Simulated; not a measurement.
## Single-point calculation, with input and output: TaN

- system: TaN (P6₃mc, 4 atoms in the cell)
- method: DFT LDA, scalar-relativistic, plane waves, PAW, no spin polarisation

The structure derives from an entry of the Crystallography Open Database. Figures and captions count atoms from 1; the log counts them from 0 in places.

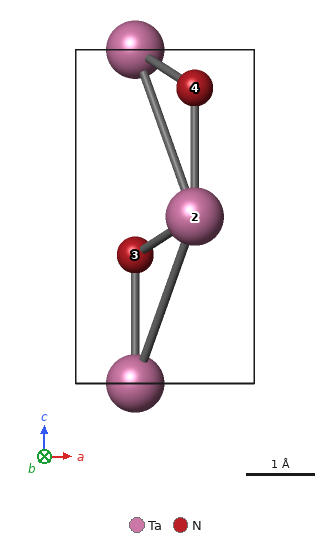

*The structure as given in the input (ball-and-stick view of the cell of the calculation, along the b axis; atoms are numbered from 1 in the order of the input).*

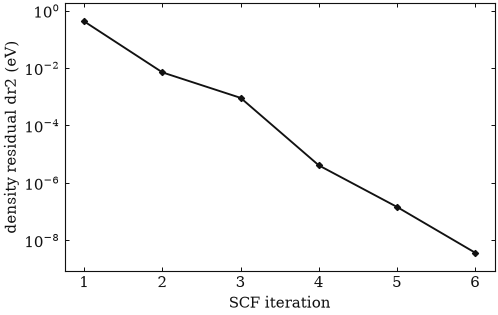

*Convergence of the self-consistent field: density residual dr2 against the SCF iteration.*

The residual falls at every step.

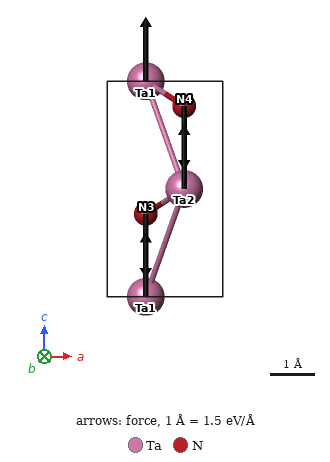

*Forces on the atoms as black arrows (ball-and-stick view of the cell of the calculation, along the b axis; atoms are numbered from 1 in the order of the input).*

The largest act on Ta1, Ta2 (2.23 eV/Å); N3, N4 (2.23 eV/Å). The geometry is not a stationary point of this energy.

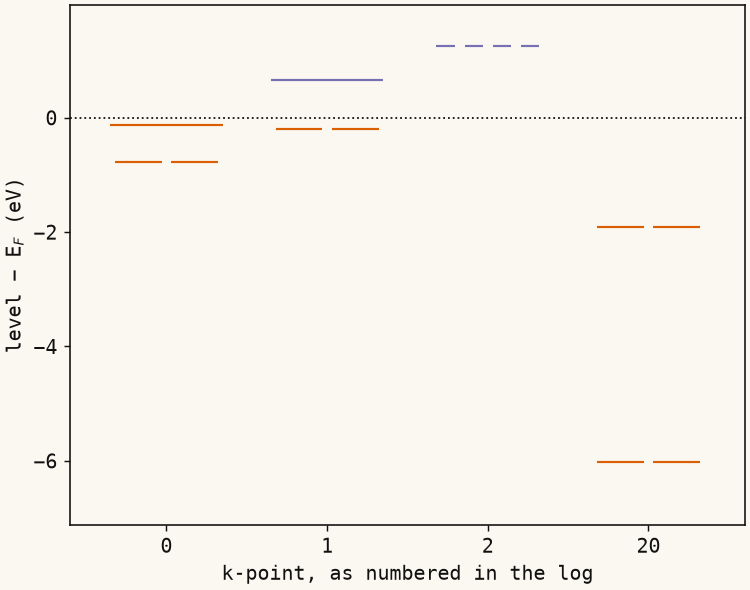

*Kohn–Sham levels near the Fermi level (dotted) at the few k-points that the log prints; levels within 0.02 eV of each other stand side by side.*

The system is metallic on the full mesh.

These pictures come from the run below.

### Input file
```yaml
crystal:
  lattice:
    - [3.0500010905, 0.0, 0.0]
    - [-1.5250005453, 2.641378426, 0.0]
    - [0.0, 0.0, 4.94]
  atoms:
    - { symbol: Ta, position: [0.3333333333, 0.6666666667, 0.0] }
    - { symbol: Ta, position: [0.6666666667, 0.3333333333, 0.5] }
    - { symbol: "N", position: [0.3333333333, 0.6666666667, 0.385] }
    - { symbol: "N", position: [0.6666666667, 0.3333333333, 0.885] }
basis:
  ecutwfc: 420
kpoints:
  mp_grid: { grid: [6, 6, 4] }
hamiltonian:
  xc: lda
scf:
  occupations: { method: gaussian, width: 0.1 }
output:
  forces: true
  stress: true
  eigenvalues: true
```

Run as:
```bash
dft run input.yaml --threads 1 --pin off --max-ram 1228MiB --backend cpu --events-out ev --progress --plain --runs-dir out
```

### What the program printed
```
Engine: dft, x86_64-unknown-linux-gnu
Pseudopotentials: kind: paw
Pseudopotential: Ta, paw, valence charge 13, recommended cutoff 420 eV (normal), Ta.paw
Pseudopotential: N, paw, valence charge 5, recommended cutoff 420 eV (normal), N.paw
Functional definition: SPW92
  exchange = slater_x
  correlation = pw_c
Crystal: 4 atoms, lattice volume = 39.798 Å³
Basis set: ecut = 420 eV, 785 PW (Γ)
Bands: 22, of which v1, the nominal top of the filled ones, is band 18 counted from 1 (17 counted from 0)
Symmetry: 12 space group operations
Space group: P63mc (ITA 186), of the structure as read, at distance tolerance 3.4e-5 Å
k-points: 21 of 144 (time reversal used)
Non-local potential: Ta, projectors of the file, l = 0: 3, l = 1: 2, l = 2: 2, l = 3: 1
Non-local potential: N, projectors of the file, l = 0: 2, l = 1: 2, l = 2: 1
PAW form: soft (Blöchl's): semilocal exchange-correlation on the pseudo side does not see the compensation charge
PAW frozen core: Ta, regenerated for the run's functional, and the local potential with it (the file was generated under x = pbe(κ = 0.804, μ = 0.2195149727645171), c = pbe(β = 0.06672455060314922))
PAW frozen core: N, regenerated for the run's functional, and the local potential with it (the file was generated under x = pbe(κ = 0.804, μ = 0.2195149727645171), c = pbe(β = 0.06672455060314922))
PAW one-centre angular grid: Ta, 590 points (default); XC on 64 Gauss nodes
PAW one-centre angular grid: N, 110 points (default); XC on 64 Gauss nodes
Initial density: superposition of atomic densities (neutral atoms: chi_scale 0, normalization atom), corrected by the library's trained network
Initial wavefunctions: pseudopotential atomic-orbital guess
Functional: x = slater, c = lda
SCF iter   1: F=—  HF=-20112.383533 eV  |F-HF|=—  |Δ(HF+E_count)|=         —  Δρ=3.26e-2  dr2=4.16e-1  ethr=1.77e-3  ⟨swp⟩=5.2  Hψ=2137  notcnv=0
preconditioner: auto → none  [insulator: Δε(μ)=0.200 eV  Ē_g=10.029 eV  σ=0.100 eV  W_gap=0.69  n_scr=10 (ndim 8)  ℏωp=26.3 eV  f_vac=0.000  D(μ)=1.45/eV (n_scr^D=10)  ε∞_Penn≈7.9]
SCF iter   2: F=—  HF=-20112.272653 eV  |F-HF|=—  |Δ(HF+E_count)|=   1.11e-1  Δρ=6.41e-3  dr2=6.98e-3  ethr=1.16e-3  ⟨swp⟩=2.1  Hψ=832  notcnv=0  defer=2
SCF iter   3: F=—  HF=-20112.270643 eV  |F-HF|=—  |Δ(HF+E_count)|=   2.01e-3  Δρ=2.55e-3  dr2=9.04e-4  ethr=1.94e-5  ⟨swp⟩=2.1  Hψ=568  notcnv=0  defer=2
SCF iter   4: F=—  HF=-20112.270482 eV  |F-HF|=—  |Δ(HF+E_count)|=   1.61e-4  Δρ=1.50e-4  dr2=4.02e-6  ethr=2.51e-6  ⟨swp⟩=2.2  Hψ=651  notcnv=0  defer=2
SCF iter   5: F=—  HF=-20112.270481 eV  |F-HF|=—  |Δ(HF+E_count)|=   6.50e-7  Δρ=3.67e-5  dr2=1.43e-7  ethr=1.12e-8  ⟨swp⟩=2.0  Hψ=806  notcnv=0  defer=2
SCF iter   6: F=-20112.270481 eV  HF=-20112.270481 eV  |F-HF|=2.06e-9  |Δ(HF+E_count)|=   1.89e-8  Δρ=4.45e-6  dr2=3.63e-9  ethr=2.78e-10  ⟨swp⟩=5.3  Hψ=1897  notcnv=0
SCF 1 converged in 6 iterations: F = -20112.270481 eV  dr2 = 3.63e-9
  greatest PAW one-centre occupation: 1.000 electrons in one spin orbital (limit 2), on the Ta atom at site 1 (counted from 0), in its partial waves of l = 0
SCF converged after 6 iterations
Free energy (F): -20112.270481 eV
Harris-Foulkes:  -20112.270481 eV  (|F-HF|=2.06e-9)
Internal energy: -20112.263097 eV  (E = F + TS)
E sigma→0 (E₀):  -20112.266789 eV
Entropy (-TS):   -0.007384 eV (-1.846 meV/atom)
Fermi energy:    22.238496 eV
--- Per-component energies (eV) ---
  E_band       = -58.714210
  E_kinetic    = 1042.671910
  E_local      = -1359.792466  (includes V_loc(G=0)·N_el)
  E_nonlocal   = 148.610556
  E_hartree    = 486.992424
  E_xc         = -565.015258
  E_vxc        = -575.812989  (∫ρ·V_xc dr)
  E_paw        = -16544.094800  (= ΣΔE_a)
  E_vpaw       = -288.377004  (= ΣTr[D̂ρ^β])
  E_aug_tail   = 0.000586  (compensation charges beyond the density's cutoff)
  E_ewald      = -3322.313943
  E_core_change = 0.677894  (= ΣΔE_core)
  E_smearing   = -0.007384  (= −TS)
  E_closure    = 0.000000  (closes the sum)
  Σ components = -20112.270481   (vs F -20112.270481, Δ=0.00e0)
--- Forces (eV/Å), atoms counted from 1 ---
  atom   1  Ta    -0.00000000    -0.00000000     2.22687417
  atom   2  Ta     0.00000000     0.00000000     2.22687417
  atom   3  N     -0.00000000    -0.00000000    -2.22687252
  atom   4  N      0.00000000     0.00000000    -2.22687252
  max |Σ_I F_I| component: 3.30e-6 eV/Å
--- Stress (GPa, compression-positive) ---
      127.018905       0.000000      -0.000000
        0.000000     127.018905       0.000000
       -0.000000       0.000000     101.946362
  P = ⅓ Tr σ = 118.6614 GPa (1186.614 kbar)
--- Band table (eV; the first three rows and the last of 21) ---
  k-point 0: bands = ["-45.9460", "-45.8494", "-13.7279", "-12.6215", "-12.6215", "-12.4290", "-12.4290", "-12.3683", "3.3069", "4.9252", "13.5280", "13.5280", "13.8589", "14.4903", "14.4903", "14.8393", "21.4620", "21.4620", "22.1155", "24.4664", "24.9521", "24.9521"]
  k-point 1: bands = ["-45.9319", "-45.8636", "-13.5475", "-12.5936", "-12.5936", "-12.5893", "-12.4576", "-12.4576", "3.6750", "4.8345", "13.4932", "13.6209", "13.6209", "14.1043", "14.2948", "14.2948", "22.0396", "22.0396", "22.8945", "24.7694", "24.7694", "24.9675"]
  k-point 2: bands = ["-45.8979", "-45.8979", "-13.0884", "-13.0884", "-12.5259", "-12.5259", "-12.5259", "-12.5259", "4.3994", "4.3994", "13.3016", "13.3016", "13.9083", "13.9083", "13.9083", "13.9083", "23.4898", "23.4898", "23.4898", "23.4898", "24.2680", "24.2680"]
  k-point 20: bands = ["-45.8284", "-45.8284", "-13.6498", "-13.6498", "-13.1331", "-13.1331", "-12.6497", "-12.6497", "5.9911", "5.9911", "13.5666", "13.5666", "14.7068", "14.7068", "16.2152", "16.2152", "20.3315", "20.3315", "24.2871", "24.2871", "25.3060", "25.3060"]
```

### Key numbers

| quantity | value |
| --- | --- |
| outcome | converged |
| space group (tolerance 0.01 Å) | P6₃mc (186) |
| electrons treated | 36 |
| free energy | −20112.2705 eV |
| Fermi energy | 22.238 eV |
| gap on the k-point mesh | none (metallic) |
| pressure | 118.66 GPa |
| largest force (length of the vector) | 2.227 eV/Å |
| hardware | 1 thread of an x86-64 CPU, shared host |
| wall time | 1.4 s |
| peak memory | 0.39 GiB |

### Notes

Spin–orbit coupling is left out, which matters for Ta. The cell is under a pressure of 119 GPa at this level, so it is not at its equilibrium volume.
